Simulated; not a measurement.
**Run report: Ba₂Bi₃, single-point calculation**

System: Ba₂Bi₃ (Immm, 5 atoms in the cell).
Method: DFT, r2SCAN, plane waves, PAW, no spin polarisation.

The structure derives from an entry of the Crystallography Open Database.

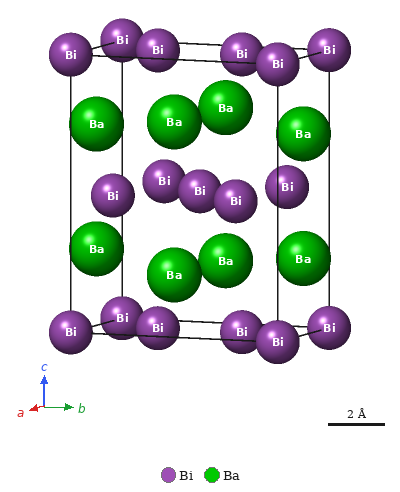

**Figure 1.** The structure as given in the input (spheres-only view of the cell 2 times as large as that of the calculation, set on its symmetry axes, seen slightly off an axis).

## Results in brief

- outcome: converged
- space group (tolerance 0.01 Å): Immm (71)
- electrons treated: 65
- free energy: −49166.7554 eV
- Fermi energy: 8.713 eV
- pressure: −0.34 GPa
- largest force (length of the vector): 0.038 eV/Å
- hardware: 1 thread of Arm Neoverse V1, 24 GiB of memory available, shared host
- wall time: 29 s
- peak memory: 0.92 GiB

Settings chosen away from the usual ones: basis.ecutrho_ratio set to 4. Spin–orbit coupling is left out, which matters for Bi.

## Input
```yaml
crystal:
  lattice:
    - [-2.437308, 4.040936, 5.04902]
    - [4.874616, 0.0, 0.0]
    - [2.437308, 4.040936, -5.04902]
  atoms:
    - { symbol: Bi, position: [0.0, 0.0, 0.0] }
    - { symbol: Bi, position: [0.7032, 0.5, 0.7032] }
    - { symbol: Bi, position: [0.2968, 0.5, 0.2968] }
    - { symbol: Ba, position: [0.7245, 0.2245, 0.2755] }
    - { symbol: Ba, position: [0.2755, 0.7755, 0.7245] }
  symmetry: { tolerance: 0.0003 }
kpoints:
  mp_grid: { grid: [4, 4, 4], shift: [0, 0, 0] }
magnetization:
  spin_polarized: false
scf:
  occupations: { method: fermi_dirac, width: 0.0285 }
hamiltonian:
  pseudopotentials: { kind: paw }
  xc: r2scan
basis:
  ecutwfc: 500
  ecutrho_ratio: 4
output:
  forces: true
  stress: true
  eigenvalues: true
  write_density: true
  write_potential: true
  elf: true
  volumetric_format: npy
```

Run as:
```bash
dft run input.yaml --threads 1 --pin off --max-ram 2560MiB --backend cpu --events-out ev --progress --plain --runs-dir out
```

## The program's output
```
Engine: dft, aarch64-unknown-linux-gnu
Pseudopotentials: kind: paw
Pseudopotential: Bi, paw, valence charge 15, recommended cutoff 500 eV (meta_gga), Bi.paw
Pseudopotential: Ba, paw, valence charge 10, recommended cutoff 500 eV (meta_gga), Ba.paw
Functional definition: r2SCAN
  parameter k0 = 0.174
  parameter k1 = 0.065
  parameter a1 = 4.9479
  exchange = r2scan_x(k0 = k0, k1 = k1, a1 = a1)
  correlation = r2scan_c
Crystal: 5 atoms, lattice volume = 198.911 Å³
Basis set: ecut = 500 eV, 5085 PW (Γ), exchange–correlation on 216×144×216 points (64 copies of the dense FFT grid, shifted against one another)
Bands: 39, of which v1, the nominal top of the filled ones, is band 33 counted from 1 (32 counted from 0)
Symmetry: 8 space group operations
Space group: Immm (ITA 71), of the structure as read, at distance tolerance 1.8e-3 Å
k-points: 18 of 64
Non-local potential: Bi, projectors of the file, l = 0: 2, l = 1: 2, l = 2: 2, l = 3: 2
Non-local potential: Ba, projectors of the file, l = 0: 3, l = 1: 2, l = 2: 2, l = 3: 2
PAW form: soft (Blöchl's): semilocal exchange-correlation on the pseudo side does not see the compensation charge
PAW frozen core: Bi, regenerated for the run's functional (the file was generated under x = pbe(κ = 0.804, μ = 0.2195149727645171), c = pbe(β = 0.06672455060314922))
PAW frozen core: Ba, regenerated for the run's functional (the file was generated under x = pbe(κ = 0.804, μ = 0.2195149727645171), c = pbe(β = 0.06672455060314922))
PAW one-centre angular grid: Bi, 590 points (default); XC on 160 Gauss nodes
PAW one-centre angular grid: Ba, 302 points (default); XC on 160 Gauss nodes
Initial density: superposition of atomic densities (neutral atoms: chi_scale 0, normalization atom), corrected by the library's trained network
Initial wavefunctions: pseudopotential atomic-orbital guess
Functional: x = r2scan, c = r2scan; τ floored in thin density (d = 2e-4 eV/Å³)
SCF iter   1: F=—  HF=-49166.657907 eV  |F-HF|=—  |Δ(HF+E_count)|=         —  Δρ=3.73e-3  dr2=6.87e-2  dr2_τ=6.09e-3  ethr=1.77e-3  ⟨swp⟩=10.7  Hψ=4001  notcnv=0  defer=1
preconditioner: auto → Kerker (q_TF=auto, 2.264 Å⁻¹)  [metal: Δε(μ)=0.052 eV  Ē_g=10.519 eV  σ=0.029 eV  W_gap=0.43  n_scr=40 (ndim 8)  ℏωp=14.7 eV  f_vac=0.000  D(μ)=2.25/eV (n_scr^D=10)]
SCF iter   2: F=—  HF=-49166.762137 eV  |F-HF|=—  |Δ(HF+E_count)|=   1.04e-1  Δρ=2.43e-3  dr2=3.59e-2  dr2_τ=4.90e-4  ethr=1.06e-4  ⟨swp⟩=3.0  Hψ=1340  notcnv=0  defer=30
SCF iter   3: F=—  HF=-49166.755309 eV  |F-HF|=—  |Δ(HF+E_count)|=   6.83e-3  Δρ=5.97e-4  dr2=2.52e-3  dr2_τ=7.18e-5  ethr=5.52e-5  ⟨swp⟩=3.2  Hψ=1124  notcnv=0  defer=30
SCF iter   4: F=—  HF=-49166.755202 eV  |F-HF|=—  |Δ(HF+E_count)|=   1.07e-4  Δρ=1.83e-4  dr2=1.11e-4  dr2_τ=2.24e-6  ethr=3.88e-6  ⟨swp⟩=2.0  Hψ=921  notcnv=0  defer=30
SCF iter   5: F=—  HF=-49166.755256 eV  |F-HF|=—  |Δ(HF+E_count)|=   5.45e-5  Δρ=5.16e-5  dr2=8.15e-6  dr2_τ=1.47e-7  ethr=1.70e-7  ⟨swp⟩=2.0  Hψ=1263  notcnv=0  defer=30
SCF iter   6: F=—  HF=-49166.755376 eV  |F-HF|=—  |Δ(HF+E_count)|=   1.20e-4  Δρ=1.50e-5  dr2=1.00e-6  dr2_τ=1.10e-8  ethr=1.25e-8  ⟨swp⟩=2.0  Hψ=970  notcnv=0  defer=30
SCF iter   7: F=—  HF=-49166.755376 eV  |F-HF|=—  |Δ(HF+E_count)|=   1.13e-7  Δρ=5.98e-6  dr2=1.72e-7  dr2_τ=1.63e-9  ethr=1.55e-9  ⟨swp⟩=2.0  Hψ=1203  notcnv=0  defer=30
SCF iter   8: F=-49166.755376 eV  HF=-49166.755376 eV  |F-HF|=3.57e-9  |Δ(HF+E_count)|=   8.56e-9  Δρ=1.88e-6  dr2=1.98e-8  dr2_τ=1.40e-10  ethr=1.54e-10  ⟨swp⟩=17.6  Hψ=5777  notcnv=0
SCF 1 converged in 8 iterations: F = -49166.755376 eV  dr2 = 1.98e-8
  greatest PAW one-centre occupation: 0.986 electrons in one spin orbital (limit 2), on the Bi atom at site 0 (counted from 0), in its partial waves of l = 2
```

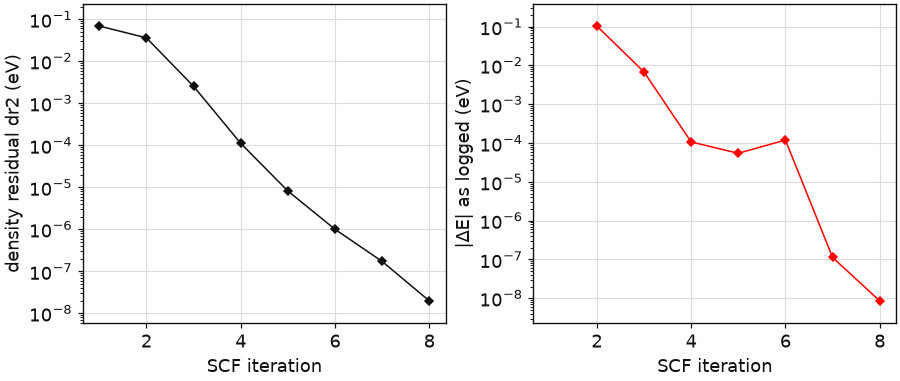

**Figure 2.** Convergence of the self-consistent field: density residual dr2 and size of the energy change against the SCF iteration. The residual falls at every step.

```
SCF converged after 8 iterations
Free energy (F): -49166.755376 eV
Harris-Foulkes:  -49166.755376 eV  (|F-HF|=3.57e-9)
Internal energy: -49166.747760 eV  (E = F + TS)
E sigma→0 (E₀):  -49166.751568 eV
Entropy (-TS):   -0.007616 eV (-1.523 meV/atom)
Fermi energy:    8.712573 eV
--- Per-component energies (eV) ---
  E_band       = -485.052272
  E_kinetic    = 1242.338702
  E_local      = -5697.648442  (includes V_loc(G=0)·N_el)
  E_nonlocal   = 1790.861927
  E_hartree    = 1927.422333
  E_xc         = -734.927085
  E_vxc        = -762.161673  (∫ρ·V_xc dr)
  E_paw        = -42571.052535  (= ΣΔE_a)
  E_vpaw       = -960.206436  (= ΣTr[D̂ρ^β])
  E_aug_tail   = -0.000801  (compensation charges beyond the density's cutoff)
  E_vtau       = 46.923858  (kinetic-family band-sum trace: ∫τ·v_τ [+ j·A + Jᵃ·Aᵃ] dr)
  E_ewald      = -5126.509332
  E_core_change = 2.767473  (= ΣΔE_core)
  E_smearing   = -0.007616  (= −TS)
  E_closure    = 0.000000  (closes the sum)
  Σ components = -49166.755376   (vs F -49166.755376, Δ=0.00e0)
--- Forces (eV/Å), atoms counted from 1 ---
  atom   1  Bi     0.00000000     0.00000000     0.00000000
  atom   2  Bi     0.00000000     0.03828115    -0.00000000
  atom   3  Bi     0.00000000    -0.03828115     0.00000000
  atom   4  Ba     0.00000000    -0.00000000    -0.00733874
  atom   5  Ba     0.00000000     0.00000000     0.00733874
  max |Σ_I F_I| component: 8.67e-19 eV/Å
--- Stress (GPa, compression-positive) ---
       -0.535109      -0.000000       0.000000
       -0.000000      -1.061979      -0.000000
        0.000000      -0.000000       0.564062
  P = ⅓ Tr σ = -0.3443 GPa (-3.443 kbar)
--- Band table (eV; the first three rows and the last of 18) ---
  k-point 0: bands = ["-20.2768", "-20.2561", "-14.4429", "-14.4256", "-14.2790", "-14.2787", "-14.2310", "-14.1446", "-14.1050", "-14.0277", "-14.0212", "-14.0212", "-13.9777", "-13.9489", "-13.9433", "-13.9281", "-13.9088", "-5.2490", "-5.2158", "-5.0988", "-5.0295", "-5.0173", "-5.0039", "-3.1190", "-1.4004", "-0.9008", "6.2660", "6.8802", "7.1625", "7.2880", "7.8330", "7.9279", "8.2489", "9.4555", "10.1059", "11.4548", "11.5498", "12.2901", "12.4965"]
  k-point 1: bands = ["-20.2738", "-20.2587", "-14.4447", "-14.4245", "-14.2789", "-14.2788", "-14.2297", "-14.1478", "-14.0922", "-14.0321", "-14.0278", "-14.0194", "-13.9787", "-13.9495", "-13.9427", "-13.9307", "-13.9068", "-5.2672", "-5.2013", "-5.1559", "-5.0548", "-5.0288", "-5.0084", "-2.8817", "-1.7756", "-0.5021", "6.1432", "6.4699", "6.9154", "6.9467", "8.0328", "8.2458", "8.6983", "9.8862", "10.1508", "10.6934", "11.5007", "12.0150", "12.4183"]
  k-point 2: bands = ["-20.2689", "-20.2632", "-14.4466", "-14.4234", "-14.2789", "-14.2788", "-14.2284", "-14.1510", "-14.0692", "-14.0533", "-14.0278", "-14.0177", "-13.9798", "-13.9500", "-13.9422", "-13.9330", "-13.9051", "-5.2758", "-5.2508", "-5.1324", "-5.1094", "-5.0272", "-5.0138", "-2.5129", "-2.1619", "-0.2233", "5.7110", "6.6730", "6.6999", "6.7870", "7.6660", "8.6521", "9.3715", "9.6948", "10.3877", "10.8081", "11.0088", "11.7424", "12.0665"]
  k-point 17: bands = ["-20.2686", "-20.2627", "-14.4429", "-14.4251", "-14.2787", "-14.2786", "-14.2306", "-14.1440", "-14.1047", "-14.0319", "-14.0213", "-14.0209", "-13.9783", "-13.9482", "-13.9439", "-13.9279", "-13.9095", "-5.5216", "-5.3187", "-5.0677", "-5.0436", "-4.9979", "-4.9801", "-2.5177", "-1.1400", "-1.1196", "5.4070", "6.5680", "6.8024", "7.6950", "7.9734", "8.8450", "8.9675", "9.0153", "10.1726", "10.3245", "11.2551", "11.6020", "12.0202"]
```

## File rho_z.tsv
```
# z_ang	rho[e/angstrom^3]
# format = dft-planar-average/11
# lattice	-2.437308000	4.040936000	5.049020000
# lattice	4.874616000	0.000000000	0.000000000
# lattice	2.437308000	4.040936000	-5.049020000
# sites	5
# site	83	0.000000000	0.000000000	0.000000000
# site	83	2.437308000	5.683172390	0.000000000
# site	83	2.437308000	2.398699610	0.000000000
# site	56	0.000000000	4.040936000	2.267009980
# site	56	4.874616000	4.040936000	-2.267009980
0.000000	4.074077e-1
0.127982	3.976168e-1
0.255964	3.703860e-1
0.383946	3.310216e-1
0.511928	2.865193e-1
0.639910	2.455476e-1
0.767891	2.177927e-1
0.895873	2.109611e-1
1.023855	2.251639e-1
1.151837	2.555993e-1
1.279819	3.002495e-1
1.407801	3.552917e-1
1.535783	4.130207e-1
1.663765	4.664700e-1
1.791747	5.099568e-1
1.919729	5.385743e-1
2.047710	5.476482e-1
2.175692	5.344498e-1
2.303674	4.991759e-1
2.431656	4.443395e-1
2.559638	3.748109e-1
2.687620	2.988721e-1
2.815602	2.280392e-1
2.943584	1.725303e-1
3.071566	1.355112e-1
3.199548	1.125033e-1
3.327530	9.953597e-2
3.455511	9.547341e-2
3.583493	9.953597e-2
3.711475	1.125033e-1
3.839457	1.355112e-1
3.967439	1.725303e-1
4.095421	2.280392e-1
4.223403	2.988721e-1
4.351385	3.748109e-1
4.479367	4.443395e-1
4.607349	4.991759e-1
4.735330	5.344498e-1
4.863312	5.476482e-1
4.991294	5.385743e-1
5.119276	5.099568e-1
5.247258	4.664700e-1
5.375240	4.130207e-1
5.503222	3.552917e-1
5.631204	3.002495e-1
5.759186	2.555993e-1
5.887168	2.251639e-1
6.015150	2.109611e-1
6.143131	2.177927e-1
6.271113	2.455476e-1
6.399095	2.865193e-1
6.527077	3.310216e-1
6.655059	3.703860e-1
6.783041	3.976168e-1
```

## File v_z.tsv
```
# z_ang	v_es[eV]	v_tot[eV]
# format = dft-planar-average/11
# xc	r2scan
# density_cutoff_ev	2000
# datasets	Bi=:simpson_from_first_knot:soft:shift=0	Ba=:simpson_from_first_knot:soft:shift=0
# lattice	-2.437308000	4.040936000	5.049020000
# lattice	4.874616000	0.000000000	0.000000000
# lattice	2.437308000	4.040936000	-5.049020000
# sites	5
# site	83	0.000000000	0.000000000	0.000000000
# site	83	2.437308000	5.683172390	0.000000000
# site	83	2.437308000	2.398699610	0.000000000
# site	56	0.000000000	4.040936000	2.267009980
# site	56	4.874616000	4.040936000	-2.267009980
0.000000	4.078273e0	-4.438816e0
0.127982	4.183195e0	-4.368076e0
0.255964	4.494373e0	-4.115718e0
0.383946	4.985007e0	-3.667264e0
0.511928	5.580519e0	-3.161955e0
0.639910	6.131573e0	-2.766033e0
0.767891	6.442834e0	-2.632153e0
0.895873	6.373133e0	-2.915750e0
1.023855	5.902757e0	-3.652851e0
1.151837	5.092284e0	-4.775335e0
1.279819	3.996558e0	-6.210061e0
1.407801	2.716882e0	-7.808592e0
1.535783	1.421853e0	-9.318837e0
1.663765	2.908026e-1	-1.058302e1
1.791747	-5.398657e-1	-1.148045e1
1.919729	-9.932743e-1	-1.192325e1
2.047710	-1.041275e0	-1.189058e1
2.175692	-6.818254e-1	-1.134971e1
2.303674	7.772814e-2	-1.035548e1
2.431656	1.208969e0	-8.913818e0
2.559638	2.639267e0	-7.108209e0
2.687620	4.234087e0	-5.051360e0
2.815602	5.804122e0	-2.956835e0
2.943584	7.158441e0	-1.181811e0
3.071566	8.183397e0	2.538012e-1
3.199548	8.866421e0	1.289556e0
3.327530	9.243671e0	1.906228e0
3.455511	9.362710e0	2.147857e0
3.583493	9.243671e0	1.906228e0
3.711475	8.866421e0	1.289556e0
3.839457	8.183397e0	2.538012e-1
3.967439	7.158441e0	-1.181811e0
4.095421	5.804122e0	-2.956835e0
4.223403	4.234087e0	-5.051360e0
4.351385	2.639267e0	-7.108209e0
4.479367	1.208969e0	-8.913818e0
4.607349	7.772814e-2	-1.035548e1
4.735330	-6.818254e-1	-1.134971e1
4.863312	-1.041275e0	-1.189058e1
4.991294	-9.932743e-1	-1.192325e1
5.119276	-5.398657e-1	-1.148045e1
5.247258	2.908026e-1	-1.058302e1
5.375240	1.421853e0	-9.318837e0
5.503222	2.716882e0	-7.808592e0
5.631204	3.996558e0	-6.210061e0
5.759186	5.092284e0	-4.775335e0
5.887168	5.902757e0	-3.652851e0
6.015150	6.373133e0	-2.915750e0
6.143131	6.442834e0	-2.632153e0
6.271113	6.131573e0	-2.766033e0
6.399095	5.580519e0	-3.161955e0
6.527077	4.985007e0	-3.667264e0
6.655059	4.494373e0	-4.115718e0
6.783041	4.183195e0	-4.368076e0
```

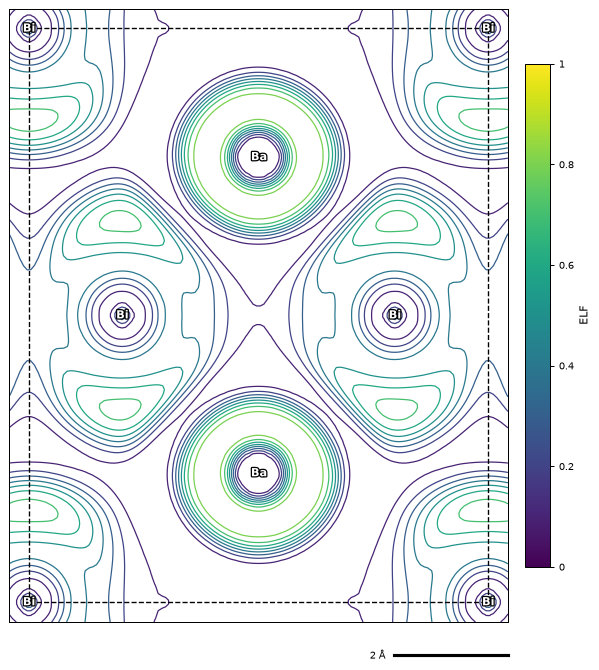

**Figure 3.** Electron localisation function on the (100) plane of the conventional cell. The plane passes through Bi and Ba nuclei. Ba–Bi (3.67 Å): the ELF peaks at about 0.55 in the valence shell of Bi, 1.4 Å from its nucleus, and drops to about 0.10 between the two atoms, as expected for ionic bonding with no shared pair. The strong features right at Ba lie inside the PAW spheres (semicore, d or f shells) and say nothing about bonding. Core electrons are frozen (PAW), so the fields are smoothed inside the atomic spheres.

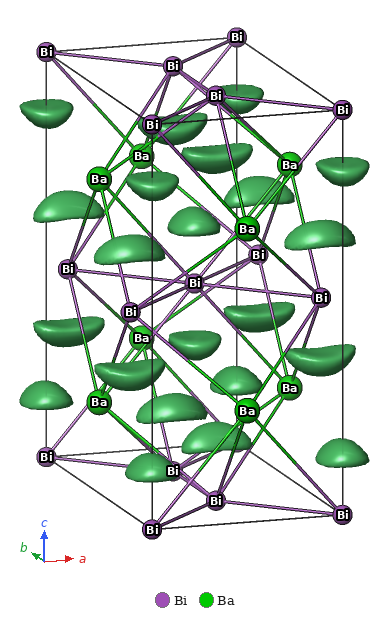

**Figure 4.** Isosurface of the electron localisation function at 0.65 (green), seen slightly off an axis. Core shells and regions of very low density are left out. Sticks mark near contacts. The outline is the cell set on symmetry axes. Along the contacts the grid gives the following. Bi–Bi (3.28 Å): the ELF is about 0.35 at the midpoint (no shared electron pair).
